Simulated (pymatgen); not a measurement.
# MnSe: X-ray and neutron lines compared

MnSe (space group P4/nmm, No. 129), a = 3.613 Å and c = 6.246 Å (computed by DFT). Both patterns were computed from this one structure by kinematic theory, for Cu Kα radiation (1.5418 Å) and neutrons of 1 Å (nuclear scattering alone). The axis d doesn’t depend on the wavelength, so lines of the same planes stand at the same place.

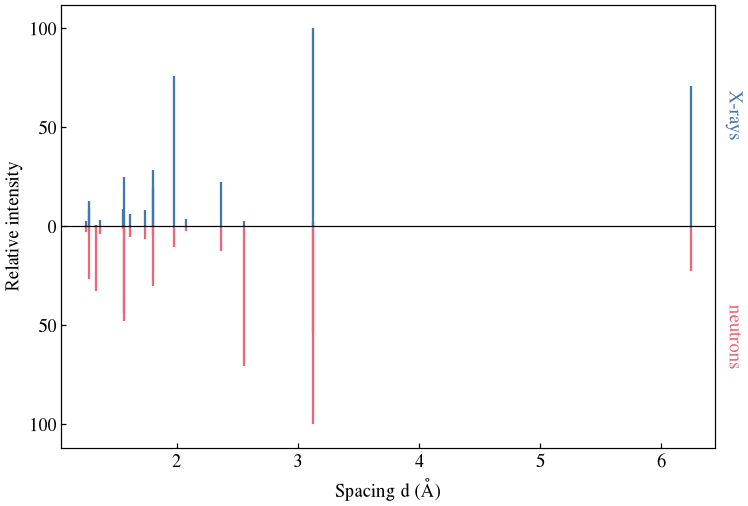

(101), at d = 3.128 Å, is the strongest line with both in the range shown. (110) goes from 2 % with X-rays to 71 % with neutrons. (112) goes from 76 % with X-rays to 10 % with neutrons. X-rays scatter from electrons, so Se with 34 of them outweighs Mn with 25, and the atoms' scattering falls off towards small d. Neutrons scatter from nuclei, without such a fall-off, and with scattering lengths that have nothing to do with the number of electrons: 8.0 fm for Se and −3.7 fm for Mn. The negative sign of Mn means a phase opposite to that of the other nuclei. The X-ray pattern was computed with the atoms at rest, the neutron pattern with B factors of 0.9 to 1.1 Å². Both patterns are scaled to their strongest line in the range shown; lines under about 0.5 % are missing. The structure is taken as given: this run doesn't tell whether it is the form that the compound takes at room conditions.

What the underlying runs cost (pymatgen, MnSe), all on 1 thread of Arm Neoverse V1, shared host:

| run | wall time |
| --- | --- |
| X-ray powder pattern | 1.4 s |
| neutron powder pattern | 1.4 s |
